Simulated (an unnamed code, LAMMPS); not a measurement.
**Ionic liquid ethylpyridinium Br- with water at 450 K (195 atoms), the geometry as built**

9 ethylpyridinium, 9 Br-, 8 H2O placed at random, at 1.42 g/cm³; overlaps pushed apart, then 10 ps at 700 K with Joung-Cheatham ions (J. Phys. Chem. B 112, 9020 (2008)); MMFF94 bonds, angles, torsions, charges and radii (Halgren, J. Comput. Chem. 17, 490 (1996)) in harmonic and 12-6 forms; SPC/E water (Berendsen, Grigera and Straatsma, J. Phys. Chem. 91, 6269 (1987)); charges of ions scaled by 0.8. Snapshot after 30 ps at 450 K and fixed volume.

Geometry: the geometry as built. Computed with the unnamed code: Kohn-Sham DFT, PBE+D4, PAW (set soft_2), plane waves; cutoff 420 eV, Γ point, gaussian smearing of 0.05 eV; density 1.42 g/cm³.

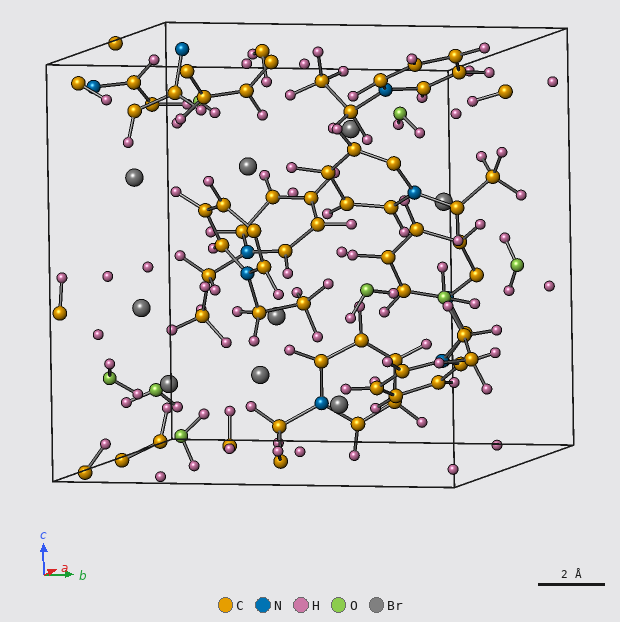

The structure (carbon orange, nitrogen blue, hydrogen pink, oxygen green, bromine grey). Bonds to atoms that aren't drawn are left out. Some periodic images of atoms are drawn too.

Cell vectors (Å):

```
12.890 0.000 0.000
0.000 12.890 0.000
0.000 0.000 12.890
```

Positions (Å):

```
1 C 12.46 9.78 2.65
2 C 11.28 9.91 3.52
3 N 10.00 9.57 2.85
4 C 9.01 10.47 2.87
5 C 7.70 10.13 2.43
6 C 7.46 8.83 2.02
7 C 8.55 7.90 2.14
8 C 9.81 8.35 2.54
9 H 12.47 10.26 1.74
10 H 12.69 8.67 2.50
11 H 0.40 10.27 3.19
12 H 11.30 9.40 4.41
13 H 11.20 10.98 3.70
14 H 9.26 11.50 3.21
15 H 6.96 10.85 2.51
16 H 6.44 8.48 1.73
17 H 8.54 6.90 2.09
18 H 10.58 7.64 2.74
19 C 3.23 3.92 4.85
20 C 4.19 3.86 6.00
21 N 4.03 5.16 6.76
22 C 2.93 5.34 7.51
23 C 2.95 6.32 8.59
24 C 3.96 7.25 8.47
25 C 4.96 7.16 7.55
26 C 5.07 6.06 6.70
27 H 3.54 4.58 4.00
28 H 2.21 4.19 5.15
29 H 3.20 2.94 4.41
30 H 4.01 3.00 6.62
31 H 5.14 3.77 5.45
32 H 2.22 4.54 7.56
33 H 2.19 6.30 9.34
34 H 3.91 8.03 9.27
35 H 5.56 8.06 7.51
36 H 5.85 5.90 5.93
37 C 6.31 6.96 11.85
38 C 7.25 7.58 10.81
39 N 8.37 8.38 11.39
40 C 9.58 7.86 11.54
41 C 10.60 8.67 11.94
42 C 10.39 10.04 12.24
43 C 9.11 10.53 11.88
44 C 8.09 9.68 11.48
45 H 5.74 7.82 12.22
46 H 7.04 6.63 12.67
47 H 5.74 6.10 11.46
48 H 7.80 6.85 10.24
49 H 6.78 8.24 10.00
50 H 9.66 6.95 11.03
51 H 11.63 8.26 12.00
52 H 11.28 10.71 12.41
53 H 8.82 11.58 11.92
54 H 7.04 9.94 11.30
55 C 2.93 0.15 12.02
56 C 1.77 0.52 0.11
57 N 0.89 1.24 12.13
58 C 12.80 0.69 11.40
59 C 11.88 1.50 10.71
60 C 11.93 2.85 10.91
61 C 0.03 3.37 11.71
62 C 0.94 2.52 12.28
63 H 3.73 12.46 12.50
64 H 3.36 0.91 11.48
65 H 2.35 12.43 11.31
66 H 1.35 12.45 0.42
67 H 2.20 1.05 0.96
68 H 12.76 12.44 11.24
69 H 11.05 0.99 10.11
70 H 11.43 3.50 10.22
71 H 0.26 4.43 11.71
72 H 1.69 2.96 0.03
73 C 3.58 6.26 0.35
74 C 2.65 6.51 1.53
75 N 3.18 7.72 2.21
76 C 3.68 7.58 3.46
77 C 4.21 8.72 4.07
78 C 4.01 9.86 3.48
79 C 3.37 10.00 2.27
80 C 3.07 8.91 1.60
81 H 3.66 7.19 12.64
82 H 3.07 5.52 12.69
83 H 4.59 5.87 0.56
84 H 1.70 6.75 1.12
85 H 2.46 5.67 2.16
86 H 3.64 6.58 3.79
87 H 4.61 8.56 5.07
88 H 4.41 10.74 3.95
89 H 3.19 10.93 1.67
90 H 2.57 8.92 0.67
91 C 8.37 4.44 12.52
92 C 8.86 3.05 0.24
93 N 8.03 1.97 12.58
94 C 7.97 1.74 11.24
95 C 7.25 0.65 10.73
96 C 6.46 12.80 11.58
97 C 6.42 0.31 0.01
98 C 7.20 1.32 0.53
99 H 7.29 4.46 12.54
100 H 8.84 4.42 11.53
101 H 8.73 5.34 0.11
102 H 9.90 2.74 0.05
103 H 8.74 3.11 1.34
104 H 8.64 2.37 10.65
105 H 7.36 0.39 9.74
106 H 6.03 11.86 11.32
107 H 6.09 12.46 0.69
108 H 7.14 1.58 1.57
109 C 11.89 10.73 8.37
110 C 11.92 9.56 7.39
111 N 11.37 8.36 7.90
112 C 12.13 7.49 8.71
113 C 11.57 6.39 9.19
114 C 10.37 5.91 8.59
115 C 9.59 6.72 7.71
116 C 10.10 7.98 7.57
117 H 11.09 10.61 9.08
118 H 11.79 11.66 7.83
119 H 12.79 10.76 9.03
120 H 11.55 9.68 6.41
121 H 0.05 9.38 7.23
122 H 0.21 7.79 9.02
123 H 12.08 5.70 9.75
124 H 10.11 4.80 8.75
125 H 8.56 6.39 7.50
126 H 9.61 8.54 6.86
127 C 0.27 0.23 5.18
128 C 1.68 12.81 4.60
129 N 2.36 12.04 5.61
130 C 3.45 12.68 6.22
131 C 4.31 11.90 7.14
132 C 3.86 10.66 7.56
133 C 2.84 10.03 6.79
134 C 2.10 10.73 5.84
135 H 0.37 0.28 6.27
136 H 12.54 12.29 4.94
137 H 12.76 1.17 4.75
138 H 1.69 12.14 3.72
139 H 2.20 0.88 4.34
140 H 3.51 0.82 6.00
141 H 5.16 12.31 7.61
142 H 4.31 10.14 8.39
143 H 2.68 8.94 6.86
144 H 1.29 10.34 5.26
145 C 9.30 5.36 4.64
146 C 9.44 3.89 4.32
147 N 10.22 3.30 5.45
148 C 9.46 2.72 6.39
149 C 10.06 2.03 7.39
150 C 11.45 2.20 7.42
151 C 12.20 2.94 6.56
152 C 11.54 3.44 5.51
153 H 10.14 5.91 5.17
154 H 8.23 5.48 5.09
155 H 9.20 5.82 3.62
156 H 8.46 3.49 4.45
157 H 9.94 3.56 3.39
158 H 8.40 2.76 6.40
159 H 9.57 1.24 8.01
160 H 12.11 1.54 8.08
161 H 0.35 3.06 6.65
162 H 12.05 3.74 4.62
163 O 4.08 0.66 2.79
164 H 4.15 1.53 2.31
165 H 4.98 0.40 3.14
166 O 7.37 7.98 5.29
167 H 7.05 8.93 5.23
168 H 7.15 7.51 4.43
169 O 1.03 3.05 2.78
170 H 0.65 3.84 2.30
171 H 0.62 2.22 2.41
172 O 4.00 2.95 1.05
173 H 4.07 3.33 0.12
174 H 4.49 3.55 1.69
175 O 4.31 3.62 11.36
176 H 3.78 3.04 10.75
177 H 5.19 3.84 10.93
178 O 4.52 9.98 11.06
179 H 3.58 10.20 10.82
180 H 5.14 10.42 10.41
181 O 9.81 12.09 5.87
182 H 9.41 11.82 6.75
183 H 9.12 12.02 5.15
184 O 6.74 10.65 5.16
185 H 6.71 11.63 4.99
186 H 7.15 10.48 6.05
187 Br 1.59 9.27 10.87
188 Br 8.00 10.30 7.99
189 Br 6.92 0.87 4.68
190 Br 11.83 5.70 1.26
191 Br 0.52 7.11 5.17
192 Br 2.45 2.04 9.18
193 Br 11.17 0.45 1.89
194 Br 6.78 4.40 9.12
195 Br 6.13 4.89 2.75
```

**Question.** What force acts on each atom, and what charge does it carry?

Columns: atom, q, fx, fy, fz (forces in eV/Å, q the Löwdin charge in e).

```
1 -0.45 1.95 -2.89 1.33
2 -0.17 -0.78 2.89 -1.99
3 0.12 0.73 3.01 1.56
4 0.04 -1.79 1.52 -0.54
5 -0.10 2.65 -0.77 0.24
6 -0.07 0.61 -1.78 0.18
7 -0.13 -0.08 4.89 0.21
8 0.02 -2.23 -3.15 -0.95
9 0.22 -0.70 1.16 -2.00
10 0.19 0.17 1.07 0.12
11 0.18 0.04 -0.51 0.02
12 0.22 0.32 -1.47 1.95
13 0.21 -0.30 0.33 0.44
14 0.23 -0.05 -0.86 -0.40
15 0.23 -1.23 1.25 0.03
16 0.21 0.84 0.25 0.18
17 0.24 -0.95 -4.18 -0.83
18 0.24 0.92 -0.67 -0.14
19 -0.43 -1.09 0.51 -0.81
20 -0.17 -0.30 1.30 -1.49
21 0.10 1.40 -0.65 -0.59
22 0.03 0.69 0.68 3.00
23 -0.08 0.49 -1.84 -3.62
24 -0.07 -1.66 0.59 2.99
25 -0.12 0.68 0.51 -1.20
26 0.03 -0.65 0.18 0.19
27 0.17 0.00 -0.34 0.88
28 0.18 0.11 -0.05 -0.11
29 0.21 -0.17 -0.83 -0.44
30 0.22 -0.03 -0.11 0.86
31 0.23 0.44 0.38 1.01
32 0.23 -0.26 -0.38 -0.35
33 0.23 -0.46 0.23 0.45
34 0.20 0.46 -0.20 -0.75
35 0.22 1.02 -0.22 -0.41
36 0.23 -0.52 0.03 0.70
37 -0.43 2.41 0.92 0.51
38 -0.16 -0.13 -0.11 -1.29
39 0.11 -2.49 0.39 -0.80
40 0.01 -0.01 0.71 -0.42
41 -0.09 1.85 0.77 1.05
42 -0.05 -0.27 -0.04 -1.69
43 -0.10 0.33 0.93 0.72
44 0.03 0.45 0.15 0.99
45 0.19 -0.58 -0.41 0.23
46 0.17 -1.37 0.11 -0.67
47 0.22 0.03 0.41 -0.03
48 0.21 -0.12 -0.98 -0.40
49 0.19 0.30 -0.63 1.08
50 0.23 0.54 -1.59 0.13
51 0.24 -0.52 0.07 0.00
52 0.22 -1.14 -0.58 0.27
53 0.22 0.51 -0.06 0.20
54 0.21 0.52 0.17 -0.01
55 -0.45 -1.62 -2.49 1.28
56 -0.17 2.85 -1.75 -1.01
57 0.14 -1.66 -1.25 1.35
58 0.03 -1.17 -2.22 -1.42
59 -0.09 -0.63 -2.37 0.41
60 -0.07 0.03 0.55 -1.25
61 -0.07 0.74 1.01 -0.55
62 0.05 -0.14 3.26 0.37
63 0.18 -0.20 -0.25 0.16
64 0.21 0.72 2.08 -0.90
65 0.19 0.91 -0.34 -0.31
66 0.21 -0.49 0.10 0.19
67 0.23 -0.66 0.57 0.03
68 0.21 0.40 1.87 0.60
69 0.19 1.35 0.75 0.73
70 0.19 -0.79 0.35 0.12
71 0.23 -0.37 0.00 0.44
72 0.24 0.66 -0.15 0.37
73 -0.45 0.12 0.76 0.32
74 -0.18 1.60 1.17 -1.21
75 0.11 -0.67 -1.77 0.83
76 0.06 -0.01 0.98 -1.19
77 -0.09 -0.07 -5.27 2.45
78 -0.08 0.33 5.34 -0.76
79 -0.11 0.58 2.46 -1.12
80 0.01 -1.10 -1.84 0.04
81 0.18 -0.14 -0.61 0.08
82 0.22 -0.44 -1.00 -1.31
83 0.19 -0.28 0.15 0.49
84 0.23 -1.19 0.50 -0.29
85 0.23 0.38 -0.55 1.07
86 0.24 0.23 -0.85 0.83
87 0.22 0.28 0.45 -0.28
88 0.22 0.06 0.44 0.26
89 0.22 0.37 -0.16 1.16
90 0.24 -0.46 -0.14 -1.48
91 -0.45 1.43 -1.76 -0.27
92 -0.16 0.31 1.59 0.21
93 0.11 -1.18 0.59 -0.17
94 0.02 0.83 -0.40 0.39
95 -0.11 0.15 1.50 1.55
96 -0.06 0.92 0.91 0.53
97 -0.11 0.45 -1.21 0.06
98 0.04 -0.26 -0.11 -0.39
99 0.20 -0.30 -0.06 -0.35
100 0.18 -0.76 0.44 -0.28
101 0.20 0.46 -0.21 0.67
102 0.22 -0.21 0.59 0.01
103 0.22 -0.17 -0.49 -0.16
104 0.22 -0.37 -0.21 -0.05
105 0.25 0.20 -0.44 -2.46
106 0.20 -0.63 -0.49 -0.37
107 0.22 -1.21 -0.21 1.09
108 0.26 0.41 0.16 0.35
109 -0.47 0.66 -0.02 0.45
110 -0.18 0.79 1.21 0.93
111 0.10 -0.70 -3.51 1.76
112 0.03 -0.87 3.31 -1.31
113 -0.15 -2.85 -1.78 -1.91
114 -0.04 -0.43 -0.99 -0.25
115 -0.10 0.74 -1.69 3.28
116 0.01 1.64 -0.47 -0.71
117 0.20 -0.99 0.14 0.25
118 0.20 -0.10 0.38 -0.10
119 0.19 -0.30 -0.15 -0.73
120 0.21 -0.97 0.75 -0.95
121 0.23 1.65 -0.66 -0.38
122 0.24 0.92 0.70 0.07
123 0.23 1.45 -1.22 1.54
124 0.19 -0.09 1.52 -0.05
125 0.24 0.50 0.34 -0.56
126 0.25 -1.03 2.07 -1.34
127 -0.44 1.00 0.66 -0.83
128 -0.15 -1.39 0.42 -0.07
129 0.09 3.29 1.31 1.21
130 0.03 0.30 -3.61 1.38
131 -0.07 -3.22 1.22 -1.40
132 -0.05 -0.57 -0.02 -1.57
133 -0.10 -0.33 -0.48 0.00
134 -0.01 0.91 0.24 0.74
135 0.18 -0.10 0.32 0.06
136 0.20 -1.13 -0.60 -0.14
137 0.20 0.11 -0.79 0.25
138 0.20 -0.32 0.63 -0.03
139 0.22 0.15 -0.92 0.25
140 0.24 0.58 0.81 -0.21
141 0.25 0.96 0.94 0.33
142 0.21 0.31 -0.26 -0.02
143 0.22 -0.35 0.71 0.23
144 0.22 -0.27 -0.66 -0.27
145 -0.42 -1.27 1.39 -1.26
146 -0.15 1.30 0.08 1.00
147 0.10 -1.68 0.27 -0.75
148 0.04 -0.17 -0.35 0.74
149 -0.10 1.88 -0.76 0.54
150 -0.06 0.94 -2.98 2.83
151 -0.10 -0.20 0.15 0.81
152 0.03 -0.46 0.38 -2.02
153 0.19 -0.95 -0.89 -0.43
154 0.17 1.92 0.27 -0.21
155 0.18 0.03 0.05 0.83
156 0.23 -0.64 -0.75 -0.67
157 0.22 -0.18 0.46 0.22
158 0.25 -0.87 0.20 -0.86
159 0.21 0.08 0.97 -0.33
160 0.19 -1.04 0.95 -0.31
161 0.24 1.39 -0.09 0.18
162 0.25 0.07 0.73 -0.45
163 -0.75 0.41 -0.10 -0.10
164 0.39 0.26 -0.78 0.19
165 0.36 -0.67 0.91 -0.21
166 -0.72 -0.30 -0.34 -0.61
167 0.38 0.19 -0.89 -0.65
168 0.38 0.16 0.88 1.00
169 -0.72 -0.41 -0.27 -0.40
170 0.38 -0.14 -1.00 0.26
171 0.38 -0.03 1.30 0.18
172 -0.74 -0.03 0.17 0.65
173 0.38 0.52 -0.20 0.31
174 0.35 -0.17 -0.11 -0.80
175 -0.70 0.29 0.05 -0.05
176 0.36 0.50 0.43 -0.19
177 0.37 -0.86 -0.38 -0.19
178 -0.71 1.34 0.61 -0.65
179 0.36 0.24 -0.28 0.01
180 0.36 -1.19 -0.48 0.58
181 -0.72 -0.13 -0.18 -0.13
182 0.36 -0.22 -0.06 -1.23
183 0.38 0.42 0.26 1.47
184 -0.74 -0.22 -0.50 0.01
185 0.34 0.23 -0.09 0.36
186 0.33 -0.18 0.83 -0.15
187 -0.69 -0.37 0.08 0.03
188 -0.62 -0.22 0.16 0.78
189 -0.64 -0.13 -0.09 -0.23
190 -0.74 0.02 -0.08 -0.09
191 -0.77 0.14 0.07 0.20
192 -0.72 -0.09 0.14 -0.51
193 -0.77 0.09 -0.05 -0.16
194 -0.71 0.24 -0.19 -0.01
195 -0.71 0.08 0.22 0.14
```

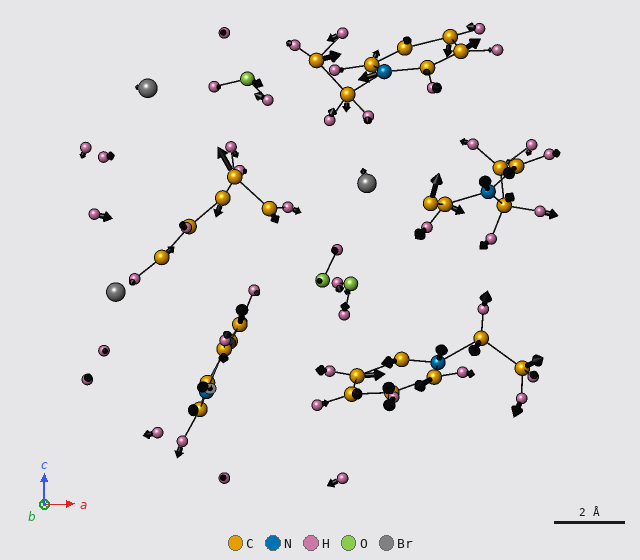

The forces as arrows, the longest 5.81 eV/Å. Drawn is a slice 4 Å thick, seen along the normal of the ac plane. Bonds to atoms that aren't drawn are left out.

The force components of 1.1 eV/Å r.m.s. hold both thermal displacement and the mismatch between the potential that made the cell and DFT, above all in bond lengths inside molecules. The network of contacts between molecules at the start is that of the classical potential that made the cell, and needn't be the one that DFT or experiment would give. The density was typed from a rule of thumb and may lie off the real one at this temperature. Only the Γ point is sampled, in a cell whose shortest periodic width is 13 Å. The Löwdin charges lack the electrons that the projection spills, 0.034 e an atom on average.

The r.m.s. force component is 1.07 eV/Å; the longest force, 5.81 eV/Å, acts on C77.

Cost of the run (unnamed code, SCF and DOS, PBE+D4, H106C63Br9N9O8, 195 atoms, k-mesh 1×1×1, cutoff 420 eV): 26 s of wall time on 8 threads of Arm Neoverse V2, shared host.

[Logs are printed without paths, hosts, clocks, repeated set-up lines and the standing remarks that a program may print on its own settings, such as how far it seeks lower states.]

[Hosts, paths, dates, database ids (printed as entryN), source tags and the programs' standing remarks are cut or masked in the printed files.]

[The MMFF94 radii named for the starting cell were scaled by 0.96; in molecules described by MMFF94, hydrogen bound to N, O or S took a small fixed 12-6 site in their place.]
